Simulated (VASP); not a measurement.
## Which magnetic order does EuO take?

Is EuO a ferromagnet or an antiferromagnet at this level? The start is a cell from a database of measured crystal structures.

Program: VASP 6.6.1. Level of theory: PBE, DFT+U (Eu f 6 eV), spin-polarised, from parallel moments; plane waves and PAW (Eu, O), in the first sound run; inputs show where later runs differ. Results are calculated unless marked as measured.

### 1. The starting structure

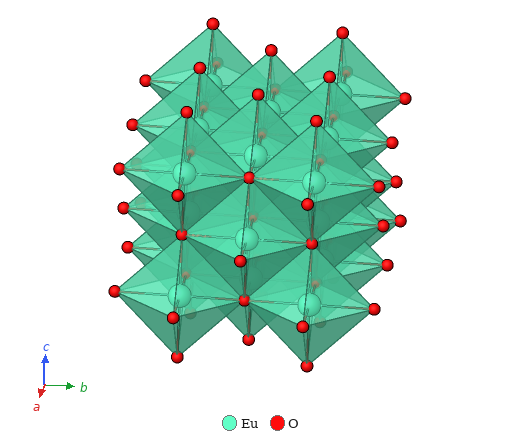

The starting structure, seen slightly off an axis (europium green, oxygen red). 2×1×1 cells are drawn. This picture shows the conventional cell, with its axes. Some periodic images of atoms are drawn too.

Structure file:

```
Eu O
1.0
     0.00000    2.57195    2.57195
     2.57195    0.00000    2.57195
     2.57195    2.57195    0.00000
Eu O
1 1
Direct
  0.00000 0.00000 0.00000
  0.50000 0.50000 0.50000
```

### 2. Magnetic order, 2 atoms, start order ferro

Each run starts from other signs of the moments at the same geometry and cutoff; gentle mixing helps it keep them. Any wave vector in a name is a fraction of the reciprocal vectors of the first cell as typed.

File INCAR:

```
SYSTEM = EuO
PREC = Accurate
ENCUT = 480
EDIFF = 1E-06
NELM = 150
ISMEAR = -1
SIGMA = 0.1
LREAL = .FALSE.
ALGO = Normal
GGA = PE
NBANDS = 18
ISPIN = 2
MAGMOM = 7 0
LDAU = .TRUE.
LDAUTYPE = 2
LDAUL = 3 -1
LDAUU = 6 0
LDAUJ = 0 0
LDAUPRINT = 1
LASPH = .TRUE.
LMAXMIX = 6
AMIX = 0.2
BMIX = 1E-04
AMIX_MAG = 0.8
BMIX_MAG = 1E-04
LORBIT = 11
LWAVE = .FALSE.
LCHARG = .TRUE.
KPAR = 4
```

File POSCAR:

```
EuO
1.0
    0.0000000000      2.5719500000      2.5719500000
    2.5719500000      0.0000000000      2.5719500000
    2.5719500000      2.5719500000      0.0000000000
Eu O
1 1
Direct
    0.0000000000      0.0000000000      0.0000000000
    0.5000000000      0.5000000000      0.5000000000
```

File KPOINTS:

```
Automatic mesh
0
Gamma
10 10 10
0 0 0
```

PAW data sets: Eu and O (PBE family, release 64).

Started as:

```sh
$ mpirun -np 4 vasp_std
```

What it wrote:

```text
[banner, memory and clock lines left out]
running    4 mpi-ranks, on    1 nodes
 distrk:  each k-point on    1 cores,    4 groups
 distr:  one band on    1 cores,    1 groups

 POSCAR found type information on POSCAR EuO
 POSCAR found :  2 types and       2 ions
 LDA part: xc-table for (Slater+PW92), standard interpolation
 POSCAR, INCAR and KPOINTS ok, starting setup
 FFT: planning ... GRIDC
 FFT: planning ... GRID_SOFT
 FFT: planning ... GRID
 WAVECAR not read
 entering main loop
       N       E                     dE             d eps       ncg     rms          rms(c)
DAV:   1     0.152126505770E+03    0.15213E+03   -0.89852E+03  4256   0.566E+03
DAV:   2     0.608878674081E+01   -0.14604E+03   -0.12985E+03  4452   0.391E+02
DAV:   3    -0.144553810564E+02   -0.20544E+02   -0.19991E+02  5188   0.154E+02
DAV:   4    -0.163739770207E+02   -0.19186E+01   -0.18994E+01  6456   0.340E+01
DAV:   5    -0.164647573013E+02   -0.90780E-01   -0.90489E-01  6310   0.777E+00    0.302E+01
DAV:   6    -0.212425072999E+02   -0.47777E+01   -0.51160E+00  5704   0.385E+01    0.193E+01
DAV:   7    -0.212020323101E+02    0.40475E-01   -0.17947E+00  5804   0.185E+01    0.156E+01
DAV:   8    -0.211275419352E+02    0.74490E-01   -0.40934E-01  5252   0.203E+01    0.116E+01
DAV:   9    -0.211288141405E+02   -0.12722E-02   -0.14008E-01  6112   0.633E+00    0.959E+00
DAV:  10    -0.211286924634E+02    0.12168E-03   -0.94622E-03  5982   0.213E+00    0.646E+00
DAV:  11    -0.211307487464E+02   -0.20563E-02   -0.46436E-03  4946   0.115E+00    0.381E+00
DAV:  12    -0.211301104094E+02    0.63834E-03   -0.13051E-02  5578   0.249E+00    0.588E-01
DAV:  13    -0.211301489158E+02   -0.38506E-04   -0.85324E-04  6188   0.349E-01    0.255E-01
DAV:  14    -0.211301490845E+02   -0.16869E-06   -0.97803E-05  6184   0.109E-01    0.240E-01
DAV:  15    -0.211301182258E+02    0.30859E-04   -0.67813E-05  4790   0.105E-01    0.105E-01
DAV:  16    -0.211301201267E+02   -0.19008E-05   -0.17154E-05  5762   0.795E-02    0.460E-02
DAV:  17    -0.211301212929E+02   -0.11662E-05   -0.59243E-06  5404   0.337E-02    0.437E-02
DAV:  18    -0.211301213379E+02   -0.45051E-07   -0.43323E-07  3014   0.603E-03
   1 F= -.21130121E+02 E0= -.21127145E+02  d E =-.595358E-02  mag=     7.0000
```

The job ended after 18 s (4 MPI ranks of Intel Xeon 6975P-C (Granite Rapids), shared host; peak memory 0.81 GiB).

Lines that name or quote the potential files are left out of all logs, and their timing lines are given in words.

OUTCAR, selected parts (step 2):

```text
ion  position               nearest neighbor table
   1  0.000  0.000  0.000-   2 2.57   2 2.57   2 2.57   2 2.57   2 2.57   2 2.57
   2  0.500  0.500  0.500-   1 2.57   1 2.57   1 2.57   1 2.57   1 2.57   1 2.57

  LATTYP: Found a face centered cubic cell.
 ALAT       =     5.1439000000

 Subroutine GETGRP returns: Found 48 space group operations
 (whereof 48 operations were pure point group operations)

The static configuration has the point symmetry O_h .

 Found     47 irreducible k-points:

   k-points           NKPTS =     47   k-points in BZ     NKDIM =     47   number of bands    NBANDS=     18

   dimension x,y,z NGX =    28 NGY =   28 NGZ =   28
   dimension x,y,z NGXF=    56 NGYF=   56 NGZF=   56

   ENCUT  =  480.0 eV  35.28 Ry    5.94 a.u.   6.50  6.50  6.50*2*pi/ulx,y,z

   NELECT =      23.0000    total number of electrons

 k-points in reciprocal lattice and weights: Automatic mesh
   0.00000000  0.00000000  0.00000000       0.001
   0.10000000  0.00000000  0.00000000       0.008
   0.20000000  0.00000000  0.00000000       0.008
   0.30000000  0.00000000  0.00000000       0.008
   0.40000000  0.00000000  0.00000000       0.008
   0.50000000  0.00000000  0.00000000       0.004
   0.10000000  0.10000000  0.00000000       0.006
   0.20000000  0.10000000  0.00000000       0.024
   0.30000000  0.10000000  0.00000000       0.024
[...]
-0.30000000  0.40000000  0.20000000       0.024
  -0.30000000  0.50000000  0.20000000       0.012

atom =   1  type =  1  l = 3

 onsite density matrix

spin component  1

  0.9732 -0.0000 -0.0014  0.0000  0.0000  0.0000 -0.0000
 -0.0000  0.9633 -0.0000  0.0000 -0.0000 -0.0000 -0.0000
 -0.0014 -0.0000  0.9739 -0.0000 -0.0000  0.0000 -0.0000
  0.0000  0.0000 -0.0000  0.9720  0.0000 -0.0000  0.0000
  0.0000 -0.0000 -0.0000  0.0000  0.9739  0.0000  0.0014
  0.0000 -0.0000  0.0000 -0.0000  0.0000  0.9750 -0.0000
 -0.0000 -0.0000 -0.0000  0.0000  0.0014 -0.0000  0.9732

spin component  2

  0.0033 -0.0000  0.0016  0.0000 -0.0000 -0.0000  0.0000
 -0.0000  0.0000  0.0000 -0.0000 -0.0000  0.0000  0.0000
  0.0016  0.0000  0.0025 -0.0000 -0.0000  0.0000 -0.0000
  0.0000 -0.0000 -0.0000  0.0045 -0.0000  0.0000  0.0000
 -0.0000 -0.0000 -0.0000 -0.0000  0.0025 -0.0000 -0.0016
 -0.0000  0.0000  0.0000  0.0000 -0.0000  0.0013 -0.0000
  0.0000  0.0000 -0.0000  0.0000 -0.0016 -0.0000  0.0033

 occupancies and eigenvectors

  o =  0.0000  v =  0.0000  0.0000  0.0000  0.0000  0.0000  0.0000  0.0000  0.0000  1.0000 -0.0000  0.0000 -0.0000 -0.0000 -0.0000      0.0000  0.0000  0.0000  0.0000  0.0000  0.0000  0.0000  0.0000  0.0000  0.0000  0.0000  0.0000  0.0000  0.0000
  o =  0.0013  v =  0.0000  0.0000  0.0000  0.0000  0.0000  0.0000  0.0000  0.6122 -0.0000 -0.7903 -0.0000 -0.0189  0.0064 -0.0146      0.0000  0.0000  0.0000  0.0000  0.0000  0.0000  0.0000  0.0000  0.0000  0.0000  0.0000  0.0000  0.0000  0.0000
  o =  0.0013  v =  0.0000  0.0000  0.0000  0.0000  0.0000  0.0000  0.0000 -0.0146 -0.0000  0.0188  0.0000 -0.7903 -0.0141 -0.6121      0.0000  0.0000  0.0000  0.0000  0.0000  0.0000  0.0000  0.0000  0.0000  0.0000  0.0000  0.0000  0.0000  0.0000
  o =  0.0013  v =  0.0000  0.0000  0.0000  0.0000  0.0000  0.0000  0.0000  0.0041 -0.0000 -0.0053  0.0000  0.0110 -0.9999  0.0085      0.0000  0.0000  0.0000  0.0000  0.0000  0.0000  0.0000  0.0000  0.0000  0.0000  0.0000  0.0000  0.0000  0.0000
  o =  0.0045  v =  0.0000  0.0000  0.0000  0.0000  0.0000  0.0000  0.0000  0.0000 -0.0000 -0.0000  1.0000  0.0007  0.0000 -0.0009      0.0000  0.0000  0.0000  0.0000  0.0000  0.0000  0.0000  0.0000  0.0000  0.0000  0.0000  0.0000  0.0000  0.0000
  o =  0.0045  v =  0.0000  0.0000  0.0000  0.0000  0.0000  0.0000  0.0000  0.0000  0.0000 -0.0000  0.0012 -0.6124  0.0000  0.7906      0.0000  0.0000  0.0000  0.0000  0.0000  0.0000  0.0000  0.0000  0.0000  0.0000  0.0000  0.0000  0.0000  0.0000
  o =  0.0045  v =  0.0000  0.0000  0.0000  0.0000  0.0000  0.0000  0.0000  0.7906 -0.0000  0.6124  0.0000 -0.0000 -0.0000  0.0000      0.0000  0.0000  0.0000  0.0000  0.0000  0.0000  0.0000  0.0000  0.0000  0.0000  0.0000  0.0000  0.0000  0.0000
  o =  0.9633  v =  0.0000  1.0000 -0.0000 -0.0000  0.0000  0.0000 -0.0000  0.0000  0.0000  0.0000  0.0000  0.0000  0.0000  0.0000      0.0000  0.0000  0.0000  0.0000  0.0000  0.0000  0.0000  0.0000  0.0000  0.0000  0.0000  0.0000  0.0000  0.0000
  o =  0.9720  v = -0.7906 -0.0000 -0.6124  0.0000  0.0000  0.0000 -0.0000  0.0000  0.0000  0.0000  0.0000  0.0000  0.0000  0.0000      0.0000  0.0000  0.0000  0.0000  0.0000  0.0000  0.0000  0.0000  0.0000  0.0000  0.0000  0.0000  0.0000  0.0000
  o =  0.9720  v =  0.0000  0.0000  0.0000  0.9635  0.1640  0.0000 -0.2117  0.0000  0.0000  0.0000  0.0000  0.0000  0.0000  0.0000      0.0000  0.0000  0.0000  0.0000  0.0000  0.0000  0.0000  0.0000  0.0000  0.0000  0.0000  0.0000  0.0000  0.0000
  o =  0.9720  v =  0.0000  0.0000 -0.0000  0.2678 -0.5900  0.0000  0.7617  0.0000  0.0000  0.0000  0.0000  0.0000  0.0000  0.0000      0.0000  0.0000  0.0000  0.0000  0.0000  0.0000  0.0000  0.0000  0.0000  0.0000  0.0000  0.0000  0.0000  0.0000
  o =  0.9750  v =  0.0000 -0.0000  0.0000 -0.0000 -0.0189  0.9997 -0.0146  0.0000  0.0000  0.0000  0.0000  0.0000  0.0000  0.0000      0.0000  0.0000  0.0000  0.0000  0.0000  0.0000  0.0000  0.0000  0.0000  0.0000  0.0000  0.0000  0.0000  0.0000
  o =  0.9750  v =  0.6124 -0.0000 -0.7906  0.0000  0.0000  0.0000 -0.0000  0.0000  0.0000  0.0000  0.0000  0.0000  0.0000  0.0000      0.0000  0.0000  0.0000  0.0000  0.0000  0.0000  0.0000  0.0000  0.0000  0.0000  0.0000  0.0000  0.0000  0.0000
  o =  0.9750  v =  0.0000 -0.0000  0.0000 -0.0000 -0.7903 -0.0239 -0.6122  0.0000  0.0000  0.0000  0.0000  0.0000  0.0000  0.0000      0.0000  0.0000  0.0000  0.0000  0.0000  0.0000  0.0000  0.0000  0.0000  0.0000  0.0000  0.0000  0.0000  0.0000

 average (electrostatic) potential at core
       1 -36.7930       2 -71.3550

 E-fermi :   3.8996

 spin component 1
 k-point     1 :       0.0000    0.0000    0.0000
  band No.  band energies     occupation
    ...
     11       3.1425      0.99949
     12       3.1425      0.99949
     13       3.6470      0.92594
     14       3.6470      0.92594
     15       3.6470      0.92594
     16       4.5513      0.00148
     17       6.5867      0.00000
     18       6.5867      0.00000

 k-point     2 :       0.1000    0.0000    0.0000
  band No.  band energies     occupation
    ...
     11       3.1131      0.99962
     12       3.1434      0.99948
     13       3.5042      0.98118
     14       3.5587      0.96799
     15       3.5587      0.96799
     16       5.0907      0.00001
     17       6.5875      0.00000
     18       6.8116      0.00000

 k-point     3 :       0.2000    0.0000    0.0000
  band No.  band energies     occupation
    ...
     11       3.0463      0.99980
     12       3.1456      0.99947
     13       3.3155      0.99710
     14       3.3793      0.99453
     15       3.3793      0.99453
     16       6.2689      0.00000
     17       6.6148      0.00000
     18       7.4221      0.00000

 k-point     4 :       0.3000    0.0000    0.0000
  band No.  band energies     occupation
    ...
     11       2.9772      0.99990
     12       3.1482      0.99946
     13       3.1938      0.99914
     14       3.2267      0.99881
     15       3.2267      0.99881
     16       6.7795      0.00000
     17       7.7258      0.00000
     18       8.2512      0.00000

 k-point     5 :       0.4000    0.0000    0.0000
  band No.  band energies     occupation
    ...
     11       2.9275      0.99994
     12       3.1399      0.99950
     13       3.1399      0.99950
     14       3.1499      0.99945
     15       3.1502      0.99944
     16       7.0387      0.00000
     17       9.0142      0.00000
     18       9.0326      0.00000

 k-point     6 :       0.5000    0.0000    0.0000
  band No.  band energies     occupation
    ...
     11       2.9100      0.99995
     12       3.1132      0.99962
     13       3.1132      0.99962
     14       3.1453      0.99947
     15       3.1511      0.99944
     16       7.1680      0.00000
     17       9.3340      0.00000
     18       9.6101      0.00000

  Total        0.1741700      0.1741700      0.1741700      0.0000000      0.0000000     -0.0000000
  in kB        8.2009941      8.2009941      8.2009941      0.0000000      0.0000000     -0.0000000
  external PRESSURE =       8.2009941 kB  Pullay stress =       0.0000000 kB

  energy-cutoff  :      480.00
  volume of cell :       34.03
      direct lattice vectors                 reciprocal lattice vectors
     0.000000000  2.571950000  2.571950000    -0.194405023  0.194405023  0.194405023
     2.571950000  0.000000000  2.571950000     0.194405023 -0.194405023  0.194405023
     2.571950000  2.571950000  0.000000000     0.194405023  0.194405023 -0.194405023

 POSITION                                       TOTAL-FORCE (eV/Angst)
 -----------------------------------------------------------------------------------
      0.00000      0.00000      0.00000        -0.000000      0.000000     -0.000000
      2.57195      2.57195      2.57195         0.000000     -0.000000      0.000000
 -----------------------------------------------------------------------------------
    total drift:                                0.000000      0.000000      0.000000

  FREE ENERGIE OF THE ION-ELECTRON SYSTEM (eV)
  ---------------------------------------------------
  free  energy   TOTEN  =       -21.1301213379 eV

  energy  without entropy=      -21.1241677607  energy(sigma->0) =      -21.12714455

 total charge
# of ion       s       p       d       f       tot
--------------------------------------------------
    1        2.033   5.802   0.305   6.813  14.953
    2        1.559   3.407   0.000   0.000   4.966
--------------------------------------------------
tot          3.592   9.209   0.305   6.813  19.919

 magnetization (x)
# of ion       s       p       d       f       tot
--------------------------------------------------
    1       -0.014  -0.114   0.073   6.780   6.724
    2       -0.005  -0.090   0.000   0.000  -0.094
--------------------------------------------------
tot         -0.019  -0.203   0.073   6.780   6.630

[... 6 further parts left out ...]
```

The cell holds one magnetic atom, so no antiferromagnetic order fits into it.

This step gave:

- electronic cycles: 18
- electrons: 23
- free energy (TOTEN): -21.13 eV
- energy at zero smearing: -21.13 eV
- Fermi energy: 3.900 eV
- moment of the cell, from the last line of the log: 7 μB
- metallic: yes

Spin moment in the PAW sphere by atom:

```
atom  spin moment in the PAW sphere (μB)
 Eu1                                6.72
  O2                               -0.09
```

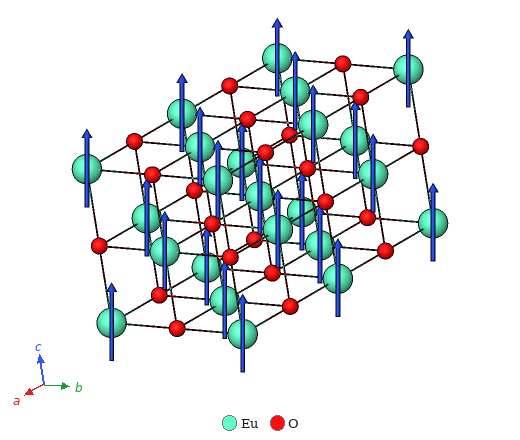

Spin moment in the PAW sphere as arrows, the longest 6.72 μB. Up and down stand for the sign. Arrows give size and sign along the axis of quantisation, drawn up and down the page. 2×1×1 conventional cells are drawn. Some periodic images of atoms are drawn too.

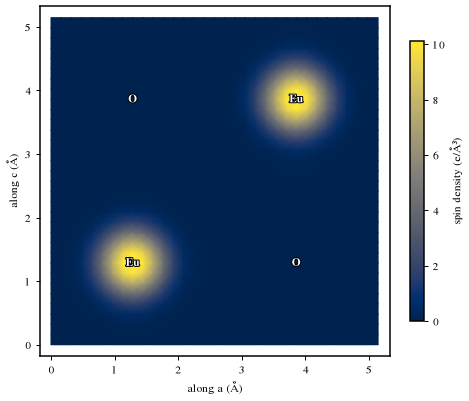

Spin density in the ac plane of the conventional cell at fractional y = 0.000, with atoms of Eu and O within 0.2 Å of it. The map starts off the cell's origin, so that atoms lie inside it.

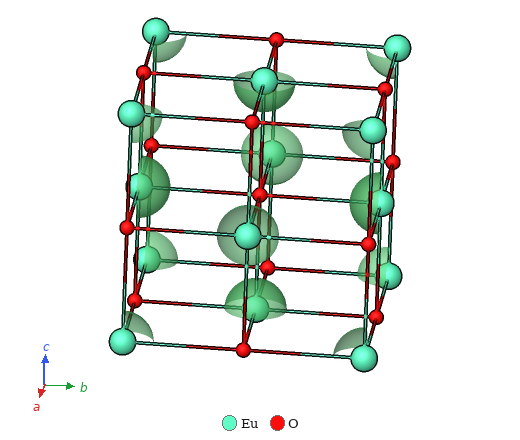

Surface of spin density = 1.7 e/Å³, which holds about 70 % of the integral of its size.

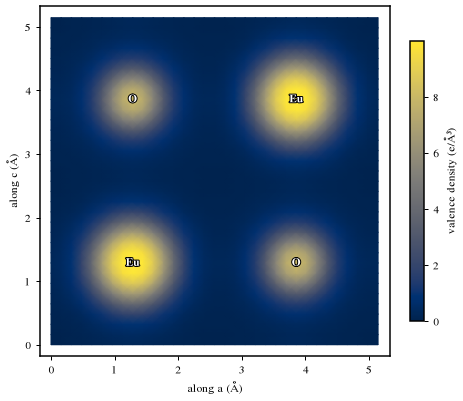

Valence density in the ac plane of the conventional cell at fractional y = 0.000, with atoms of Eu and O within 0.2 Å of it. It is the smooth field of the valence electrons, not physical close to the nuclei. The map starts off the cell's origin, so that atoms lie inside it.

The largest moment at the end is 6.72 μB, and the moments of the cell sum to 7.00 μB.

(Part 1 of 3 ends here.)

[Lines on the potential files, build, host, timing and source positions are cut from VASP's logs without a mark.]

[Logs are printed without paths, hosts, clocks, repeated set-up lines and the standing remarks that a program may print on its own settings, such as how far it seeks lower states.]

[Hosts, paths, dates, database ids (printed as entryN), source tags and the programs' standing remarks are cut or masked in the printed files.]

[Runs that stopped without an error message from VASP are left out.]

[In band tables of VASP the shares of atoms and orbitals are scaled to a sum of 1 inside the atoms' spheres.]
